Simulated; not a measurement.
Geometry relaxation, with input and output: CH10AlNO

The run: geometry relaxation of CH10AlNO. Method and program: RKS PBE0-D4/def2-TZVP.

The geometry is a transition state displaced along its imaginary mode. The reaction was set up to form Al1–O6, H5–N8 and C2–H7 and to break Al1–C2, H5–O6 and H7–N8 (atoms counted from 1 in the order of the input); sticks are drawn by distance alone. Figures and captions count atoms from 1; the log counts them from 0 in places.

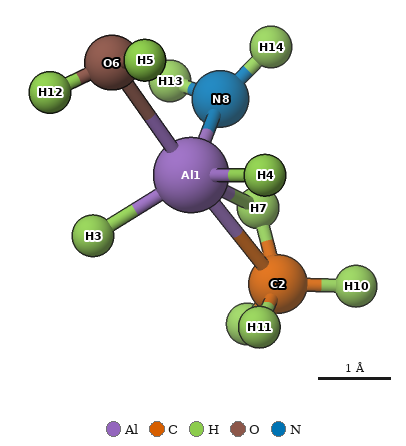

*The structure as given in the input (ball-and-stick view, seen at a tilt; atoms are numbered from 1 in the order of the input). Sticks mark near contacts.*

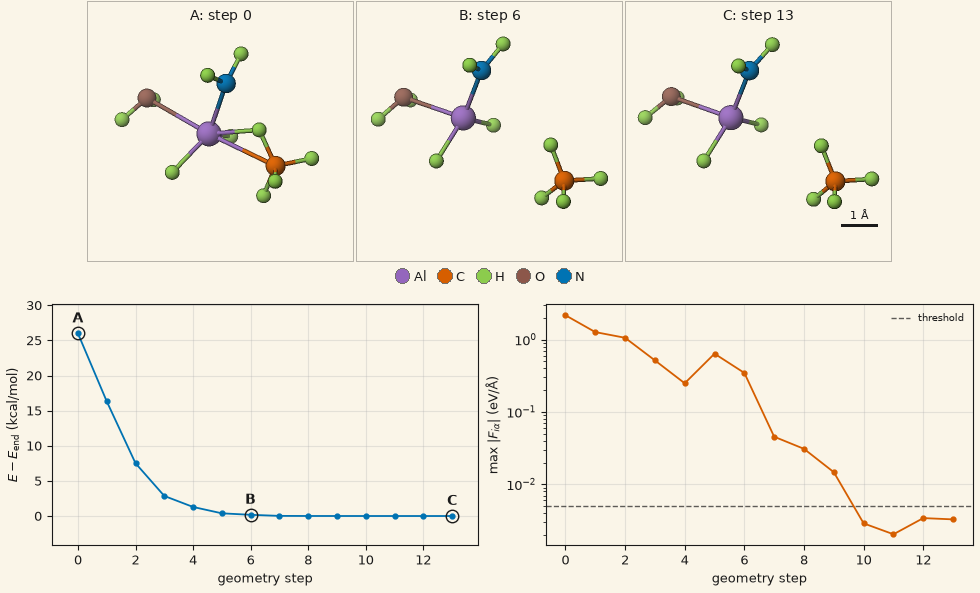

*Frames of the relaxation (ball-and-stick view, seen at a tilt) above the curves, on which the letters mark them (the first geometry is step 0 here and step 1 in the log).*

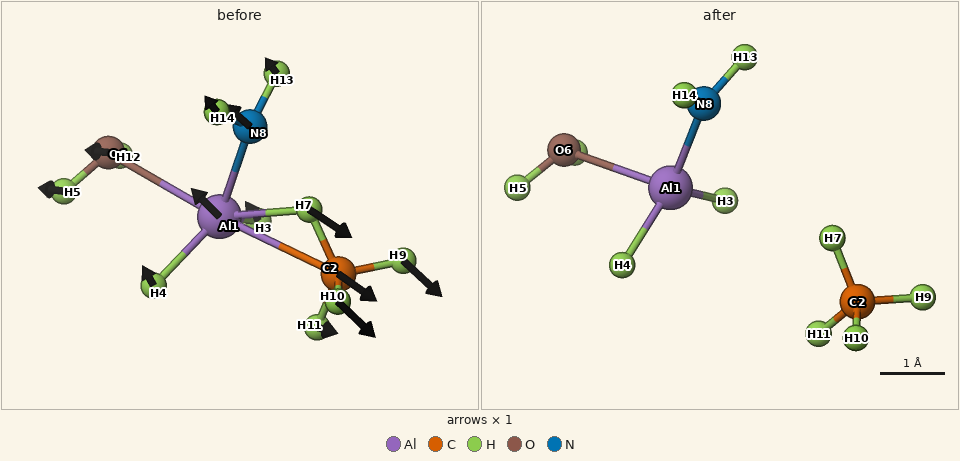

*Before (left) and after (right) the relaxation, at one scale (ball-and-stick view, seen at a tilt). The black arrows give the displacements, at true length.*

After 13 geometry steps the energy has fallen by 26.0 kcal/mol. The largest force component goes from 2.2 to 0.0033 eV/Å. H7 moves most after the best rigid fit: 0.88 Å. By element the largest moves are H 0.88 Å, C 0.80 Å, Al 0.66 Å, N 0.57 Å, O 0.48 Å. Among the contacts that change: Al1–C2 2.330 → 3.737 Å, Al1–H7 1.830 → 3.123 Å, Al1–O6 2.200 → 2.056 Å, Al1–N8 1.853 → 1.783 Å. Among the angles that change: H7–C2–H11 127.6° → 109.5°, O6–Al1–N8 95.2° → 109.1°, Al1–O6–H5 102.3° → 110.2°. (Atoms are counted from 1 in the order of the input.)

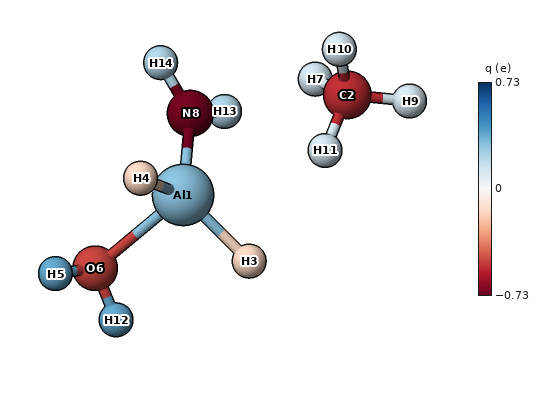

*Mulliken charges, as the colour of each atom (ball-and-stick view, seen at a tilt; atoms are numbered from 1 in the order of the input; Mulliken charges depend strongly on the basis).*

By element: Al +0.31, C −0.53, H −0.15 to +0.37, O −0.49 and N −0.70 e.

The input and output of the run follow.

**The input**
```yaml
crystal:
  periodic: [false, false, false]
  atoms:
    - {symbol: Al, position_ang: [-0.487258, 0.114902, -0.038834]}
    - {symbol: C, position_ang: [0.811972, -1.738309, 0.512966]}
    - {symbol: H, position_ang: [-1.189670, -0.571286, -1.313391]}
    - {symbol: H, position_ang: [-1.190986, 0.237172, 1.405739]}
    - {symbol: H, position_ang: [-2.104990, 2.105270, 0.181999]}
    - {symbol: O, position_ang: [-1.550750, 1.964761, -0.573864]}
    - {symbol: H, position_ang: [1.129122, -0.712610, 0.191586]}
    - {symbol: N, position_ang: [1.209493, 0.832355, -0.239521]}
    - {symbol: H, position_ang: [1.264323, -2.392581, -0.226561]}
    - {symbol: H, position_ang: [1.271291, -1.890218, 1.488583]}
    - {symbol: H, position_ang: [-0.235258, -2.126013, 0.634773]}
    - {symbol: H, position_ang: [-2.119676, 1.679731, -1.308598]}
    - {symbol: H, position_ang: [1.591894, 1.023353, -1.152152]}
    - {symbol: H, position_ang: [1.600593, 1.473372, 0.437075]}
basis:
  gaussian: {orbitals: def2-TZVP}
hamiltonian: {xc: pbe0, dispersion: d4}
relax: {f_tol: 0.005, max_steps: 200}
```

Run as:
```bash
dft run in.yaml --threads 8 --pin off --events-out ev --progress --plain --max-ram 19148MiB
```

**Log**
```
Functional definition: PBE0
  name "PBE0"
  cite "Adamo & Barone, J. Chem. Phys. 110, 6158 (1999) doi:10.1063/1.478522"
  cite "Perdew, Burke & Ernzerhof, Phys. Rev. Lett. 77, 3865 (1996) doi:10.1103/PhysRevLett.77.3865"
  parent pbe
  parameter a = 0.25
  parameter kappa = 0.804
  parameter beta = 0.06672455060314922
  exchange = (1 - a)*pbe_x(kappa = kappa, mu = beta*pi^2/3) + a*exact_x
  correlation = pbe_c(beta = beta)
1205 factors; their error is unknown
mean field evaluation 1: about -11314.5373 eV, gradient 8.4e1 eV
mean field evaluation 2: about -11297.9065 eV, gradient 1.2e2 eV
mean field evaluation 4: about -11327.6354 eV, gradient 7.6e0 eV
mean field evaluation 8: about -11327.7529 eV, gradient 1.3e-1 eV
mean field evaluation 16: about -11327.7624 eV, gradient 9.4e-5 eV
mean field -11327.76243411 eV, -416.2875912206 hartree, gradient 8.9e-6 eV, S^2 0.000000; 0 other end points of the search recorded, 0 dependent functions left out
the calculation of the forces begins
reference -11327.76247041 eV, -416.2875925543 hartree; 22, 22 occupied and 168, 168 virtual orbitals, 1205 factors
relax step   1: F+E_penalty+E_count = -11327.95427571 eV  Δ(F+E_penalty+E_count) = +0.000e0 eV  max|allowed force component| = 2.168e0 eV/Å  Δτ_max = 0.0000 Å  (28 SCF iters, accepted)
these checks for a lower state are left out or cut short: starts, cluster_reference, orbital_swaps, neighbouring_geometries, increment
1205 factors; their error is unknown
mean field -11328.18555202 eV, -416.3031405166 hartree, gradient 1.3e-5 eV, S^2 0.000000; 0 other end points of the search recorded, 0 dependent functions left out
[... from here on the field's lines of each further geometry are left out, up to the last ...]
relax step   2: F+E_penalty+E_count = -11328.37334696 eV  Δ(F+E_penalty+E_count) = -4.191e-1 eV  max|allowed force component| = 1.269e0 eV/Å  Δτ_max = 0.1675 Å  (30 SCF iters, accepted)
relax step   3: F+E_penalty+E_count = -11328.75545916 eV  Δ(F+E_penalty+E_count) = -3.821e-1 eV  max|allowed force component| = 1.058e0 eV/Å  Δτ_max = 0.1988 Å  (29 SCF iters, accepted)
relax step   4: F+E_penalty+E_count = -11328.95726057 eV  Δ(F+E_penalty+E_count) = -2.018e-1 eV  max|allowed force component| = 5.159e-1 eV/Å  Δτ_max = 0.1999 Å  (29 SCF iters, accepted)
relax step   5: F+E_penalty+E_count = -11329.02519866 eV  Δ(F+E_penalty+E_count) = -6.794e-2 eV  max|allowed force component| = 2.489e-1 eV/Å  Δτ_max = 0.1997 Å  (30 SCF iters, accepted)
relax step   6: F+E_penalty+E_count = -11329.06448258 eV  Δ(F+E_penalty+E_count) = -3.928e-2 eV  max|allowed force component| = 6.382e-1 eV/Å  Δτ_max = 0.1909 Å  (29 SCF iters, accepted)
relax step   7: F+E_penalty+E_count = -11329.07367356 eV  Δ(F+E_penalty+E_count) = -9.191e-3 eV  max|allowed force component| = 3.460e-1 eV/Å  Δτ_max = 0.1153 Å  (30 SCF iters, accepted)
relax step   8: F+E_penalty+E_count = -11329.08032529 eV  Δ(F+E_penalty+E_count) = -6.652e-3 eV  max|allowed force component| = 4.546e-2 eV/Å  Δτ_max = 0.0591 Å  (31 SCF iters, accepted)
relax step   9: F+E_penalty+E_count = -11329.08090285 eV  Δ(F+E_penalty+E_count) = -5.776e-4 eV  max|allowed force component| = 3.091e-2 eV/Å  Δτ_max = 0.0221 Å  (31 SCF iters, accepted)
relax step  10: F+E_penalty+E_count = -11329.08100384 eV  Δ(F+E_penalty+E_count) = -1.010e-4 eV  max|allowed force component| = 1.470e-2 eV/Å  Δτ_max = 0.0094 Å  (32 SCF iters, accepted)
relax step  11: F+E_penalty+E_count = -11329.08107754 eV  Δ(F+E_penalty+E_count) = -7.370e-5 eV  max|allowed force component| = 2.886e-3 eV/Å  Δτ_max = 0.0104 Å  (32 SCF iters, accepted)
relax step  12: F+E_penalty+E_count = -11329.08110361 eV  Δ(F+E_penalty+E_count) = -2.608e-5 eV  max|allowed force component| = 2.041e-3 eV/Å  Δτ_max = 0.0081 Å  (32 SCF iters, accepted)
relax step  13: F+E_penalty+E_count = -11329.08111994 eV  Δ(F+E_penalty+E_count) = -1.633e-5 eV  max|allowed force component| = 3.415e-3 eV/Å  Δτ_max = 0.0095 Å  (32 SCF iters, accepted)
the calculation of the forces begins
reference -11328.92420495 eV, -416.3302855111 hartree; 22, 22 occupied and 168, 168 virtual orbitals, 1205 factors
relax step  14: F+E_penalty+E_count = -11329.08113801 eV  Δ(F+E_penalty+E_count) = -1.807e-5 eV  max|allowed force component| = 3.277e-3 eV/Å  Δτ_max = 0.0117 Å  (31 SCF iters, accepted)
1205 factors; their error is unknown
mean field evaluation 128: about -11328.9242 eV, gradient 5.5e-3 eV
mean field -11328.92416565 eV, -416.3302840669 hartree, gradient 2.1e-5 eV, S^2 0.000000; 1 other end points of the search recorded, 0 dependent functions left out
the calculation of the forces begins
reference -11328.92420495 eV, -416.3302855111 hartree; 22, 22 occupied and 168, 168 virtual orbitals, 1205 factors
Total energy: -11329.08117731 eV, -416.3360541392 hartree
Atom 0 at    -0.600783     0.738882    -0.218985 Å, force     0.000201    -0.002631     0.001760 eV/Å
Atom 1 at     1.102915    -2.451112     0.720745 Å, force    -0.002874    -0.000512     0.000113 eV/Å
Atom 2 at    -1.137600    -0.194119    -1.404574 Å, force    -0.000131     0.000607    -0.000312 eV/Å
Atom 3 at    -1.136475     0.590611     1.282750 Å, force    -0.001019     0.000899    -0.000360 eV/Å
Atom 4 at    -2.487220     2.430784     0.098076 Å, force     0.000170    -0.000442    -0.000217 eV/Å
Atom 5 at    -1.922604     2.249885    -0.661866 Å, force    -0.001181     0.000604    -0.000558 eV/Å
Atom 6 at     1.501105    -1.478293     0.430345 Å, force     0.000176    -0.001183     0.000228 eV/Å
Atom 7 at     1.064683     1.351420    -0.397121 Å, force     0.001542     0.000525     0.000462 eV/Å
Atom 8 at     1.455157    -3.212617     0.024925 Å, force    -0.000294     0.002199     0.000303 eV/Å
Atom 9 at     1.435964    -2.695660     1.729392 Å, force    -0.000463     0.001352    -0.001237 eV/Å
Atom 10 at     0.013256    -2.419186     0.698800 Å, force     0.003277    -0.000757     0.000221 eV/Å
Atom 11 at    -2.493307     1.985833    -1.392383 Å, force     0.000305     0.000178     0.000703 eV/Å
Atom 12 at     1.602588     1.321990    -1.247139 Å, force     0.000479    -0.000303    -0.001145 eV/Å
Atom 13 at     1.602421     1.781480     0.336837 Å, force    -0.000187    -0.000536     0.000040 eV/Å
Dipole moment:    -0.557996     0.570260    -0.165156 e Å
```

**Trajectory as extended XYZ (Å, eV, eV/Å), 8 of the 14 frames kept, from step=1 to step=14**
```
14
Properties=species:S:1:pos:R:3:forces:R:3 step=1 energy=-11327.95428
Al   -0.4873    0.1149   -0.0388   -0.3283   1.0386  -0.2149
C     0.8120   -1.7383    0.5130   -0.7520  -2.1682   0.6585
H    -1.1897   -0.5713   -1.3134    0.1052  -0.0254   0.1015
H    -1.1910    0.2372    1.4057    0.0995  -0.1005  -0.0926
H    -2.1050    2.1053    0.1820   -0.5948   0.1541   0.5999
O    -1.5508    1.9648   -0.5739    0.2800  -0.4119  -0.9883
H     1.1291   -0.7126    0.1916    0.1382  -0.3327   0.1954
N     1.2095    0.8324   -0.2395   -0.0366   0.9646  -0.2308
H     1.2643   -2.3926   -0.2266    0.1754  -0.2227  -0.0518
H     1.2713   -1.8902    1.4886    0.1650  -0.0482   0.0470
H    -0.2353   -2.1260    0.6348    0.6416   0.6926  -0.2346
H    -2.1197    1.6797   -1.3086    0.1694   0.1937   0.3966
H     1.5919    1.0234   -1.1522    0.0044   0.1937  -0.0347
H     1.6006    1.4734    0.4371   -0.0671   0.0722  -0.1510
14
Properties=species:S:1:pos:R:3:forces:R:3 step=3 energy=-11328.75546
Al   -0.4193    0.3218   -0.0974   -0.0024   0.6451  -0.1694
C     0.8436   -2.0061    0.5909    0.0585   0.4284  -0.1368
H    -1.0472   -0.5131   -1.3137    0.0502   0.0366   0.0386
H    -1.0481    0.2812    1.3761    0.0480  -0.0051  -0.0418
H    -2.2506    2.1633    0.1729    0.0670  -0.0063  -0.1110
O    -1.6831    2.0176   -0.5953    0.0684  -0.1428   0.2573
H     1.2368   -0.9871    0.2954   -0.2808  -1.0583   0.3096
N     1.2587    1.0160   -0.2993   -0.3397   0.2905  -0.0967
H     1.2454   -2.7187   -0.1353   -0.0990   0.0031   0.1326
H     1.2274   -2.2142    1.5937   -0.0997  -0.0638  -0.1147
H    -0.2640   -2.0798    0.5993    0.6337   0.0472  -0.0013
H    -2.2532    1.7115   -1.3057   -0.1056  -0.0179  -0.1120
H     1.5728    1.2792   -1.2238    0.0071  -0.0795   0.0157
H     1.5808    1.7284    0.3420   -0.0056  -0.0772   0.0299
14
Properties=species:S:1:pos:R:3:forces:R:3 step=5 energy=-11329.02520
Al   -0.5417    0.5971   -0.1780    0.2301   0.2277  -0.0743
C     0.9907   -2.2269    0.6561    0.0633   0.0374  -0.0194
H    -1.1387   -0.2818   -1.3948    0.1460   0.0119   0.1572
H    -1.1351    0.5111    1.3207    0.1386  -0.0746  -0.1301
H    -2.4096    2.2682    0.1444    0.0276   0.0138  -0.0321
O    -1.8483    2.1228   -0.6270   -0.0613   0.0607   0.0031
H     1.3253   -1.2261    0.3614   -0.0287  -0.1518   0.0480
N     1.1649    1.1741   -0.3455   -0.0488   0.1745  -0.0699
H     1.3821   -2.9538   -0.0577   -0.0280  -0.0068   0.0564
H     1.3653   -2.4454    1.6574   -0.0224  -0.0328  -0.0399
H    -0.1006   -2.2782    0.6607    0.0587   0.0048  -0.0020
H    -2.4193    1.8184   -1.3424    0.0162   0.0214   0.0034
H     1.6804    1.2380   -1.2159   -0.2489  -0.1146   0.1675
H     1.6845    1.6826    0.3602   -0.2424  -0.1717  -0.0679
14
Properties=species:S:1:pos:R:3:forces:R:3 step=7 energy=-11329.07367
Al   -0.5638    0.7070   -0.2106    0.0857   0.0874  -0.0376
C     1.0575   -2.3994    0.7063   -0.2133   0.1208  -0.0375
H    -1.1022   -0.2230   -1.3888   -0.0195  -0.0519  -0.0661
H    -1.1005    0.5577    1.2819   -0.0259  -0.0123   0.1022
H    -2.4648    2.3576    0.1194    0.0538   0.0051  -0.0707
O    -1.9032    2.2095   -0.6524   -0.0515  -0.0097   0.1051
H     1.4787   -1.4297    0.4211   -0.0375  -0.1262   0.0354
N     1.0970    1.3354   -0.3924   -0.3428  -0.1363   0.0163
H     1.3994   -3.1640    0.0055   -0.0439   0.0440   0.0542
H     1.3825   -2.6523    1.7178   -0.0445   0.0052  -0.0698
H    -0.0413   -2.3377    0.6768    0.3460  -0.0589   0.0218
H    -2.4744    1.9036   -1.3656   -0.0220   0.0074  -0.0384
H     1.6170    1.3423   -1.2464    0.1516  -0.0170  -0.2726
H     1.6180    1.7930    0.3273    0.1639   0.1423   0.2578
14
Properties=species:S:1:pos:R:3:forces:R:3 step=8 energy=-11329.08033
Al   -0.5680    0.7246   -0.2154   -0.0455  -0.0383   0.0027
C     1.0670   -2.4192    0.7118    0.0379  -0.0418   0.0122
H    -1.1013   -0.2161   -1.3983    0.0147   0.0126   0.0056
H    -1.1019    0.5667    1.2874    0.0143   0.0111  -0.0100
H    -2.4789    2.3906    0.1118   -0.0063  -0.0075  -0.0098
O    -1.9211    2.2108   -0.6533    0.0228   0.0186  -0.0042
H     1.4672   -1.4464    0.4236   -0.0098  -0.0046   0.0016
N     1.0918    1.3511   -0.3967   -0.0004   0.0252   0.0026
H     1.4178   -3.1796    0.0136    0.0033   0.0101   0.0034
H     1.4013   -2.6677    1.7194    0.0034   0.0070  -0.0084
H    -0.0219   -2.3912    0.6928   -0.0281   0.0216  -0.0067
H    -2.4946    1.9362   -1.3777   -0.0004  -0.0025   0.0151
H     1.6218    1.3408   -1.2524   -0.0015  -0.0002   0.0132
H     1.6210    1.7993    0.3332   -0.0043  -0.0113  -0.0174
14
Properties=species:S:1:pos:R:3:forces:R:3 step=10 energy=-11329.08100
Al   -0.5810    0.7300   -0.2162   -0.0077   0.0031  -0.0147
C     1.0816   -2.4357    0.7171    0.0005   0.0001   0.0014
H    -1.1117   -0.2057   -1.4023   -0.0024  -0.0037   0.0016
H    -1.1137    0.5776    1.2863    0.0052  -0.0002  -0.0005
H    -2.4823    2.4042    0.1065   -0.0015   0.0003  -0.0029
O    -1.9214    2.2266   -0.6570    0.0018   0.0028   0.0036
H     1.4892   -1.4654    0.4313    0.0014  -0.0006  -0.0013
N     1.0771    1.3604   -0.4009    0.0007   0.0009   0.0063
H     1.4290   -3.1972    0.0189    0.0002   0.0000   0.0002
H     1.4106   -2.6863    1.7256    0.0000  -0.0012   0.0003
H    -0.0076   -2.3947    0.6931    0.0007  -0.0006  -0.0002
H    -2.4945    1.9531   -1.3822    0.0011  -0.0010   0.0021
H     1.6112    1.3413   -1.2537   -0.0038  -0.0026   0.0053
H     1.6137    1.7918    0.3331    0.0037   0.0027  -0.0012
14
Properties=species:S:1:pos:R:3:forces:R:3 step=12 energy=-11329.08110
Al   -0.5899    0.7364   -0.2188    0.0019  -0.0015  -0.0005
C     1.0920   -2.4457    0.7194    0.0005   0.0020  -0.0011
H    -1.1228   -0.1997   -1.4037   -0.0007   0.0002  -0.0005
H    -1.1218    0.5844    1.2839   -0.0018   0.0015   0.0001
H    -2.4862    2.4163    0.1025   -0.0001   0.0004   0.0005
O    -1.9239    2.2377   -0.6598   -0.0001  -0.0001   0.0005
H     1.5017   -1.4772    0.4306   -0.0005  -0.0001   0.0003
N     1.0710    1.3605   -0.3995   -0.0018  -0.0011   0.0013
H     1.4368   -3.2100    0.0230    0.0005  -0.0008  -0.0001
H     1.4208   -2.6947    1.7282    0.0006  -0.0004   0.0006
H     0.0029   -2.4016    0.6958   -0.0003  -0.0005   0.0001
H    -2.4963    1.9668   -1.3864    0.0009  -0.0001  -0.0002
H     1.6083    1.3345   -1.2500    0.0001   0.0001  -0.0013
H     1.6073    1.7922    0.3346    0.0009   0.0004   0.0003
14
Properties=species:S:1:pos:R:3:forces:R:3 step=14 energy=-11329.08114
Al   -0.6008    0.7389   -0.2190    0.0002  -0.0026   0.0018
C     1.1029   -2.4511    0.7207   -0.0029  -0.0005   0.0001
H    -1.1376   -0.1941   -1.4046   -0.0001   0.0006  -0.0003
H    -1.1365    0.5906    1.2828   -0.0010   0.0009  -0.0004
H    -2.4872    2.4308    0.0981    0.0002  -0.0004  -0.0002
O    -1.9226    2.2499   -0.6619   -0.0012   0.0006  -0.0006
H     1.5011   -1.4783    0.4303    0.0002  -0.0012   0.0002
N     1.0647    1.3514   -0.3971    0.0015   0.0005   0.0005
H     1.4552   -3.2126    0.0249   -0.0003   0.0022   0.0003
H     1.4360   -2.6957    1.7294   -0.0005   0.0014  -0.0012
H     0.0133   -2.4192    0.6988    0.0033  -0.0008   0.0002
H    -2.4933    1.9858   -1.3924    0.0003   0.0002   0.0007
H     1.6026    1.3220   -1.2471    0.0005  -0.0003  -0.0011
H     1.6024    1.7815    0.3368   -0.0002  -0.0005   0.0000
```

**Key numbers**

| quantity | value |
| --- | --- |
| outcome | converged |
| total energy | −11329.0812 eV |
| mean-field energy | −11328.9242 eV |
| dispersion energy | −0.1570 eV |
| SCF solution under orbital rotations | stable |
| largest force (length of the vector) at the end | 0.003 eV/Å |
| dipole moment | 3.91 D |
| hardware | 8 threads of Intel Xeon, 31 GiB of memory available, shared host |
| wall time | 14 s (CPU time 88 s) |
| peak memory | 0.5 GiB |
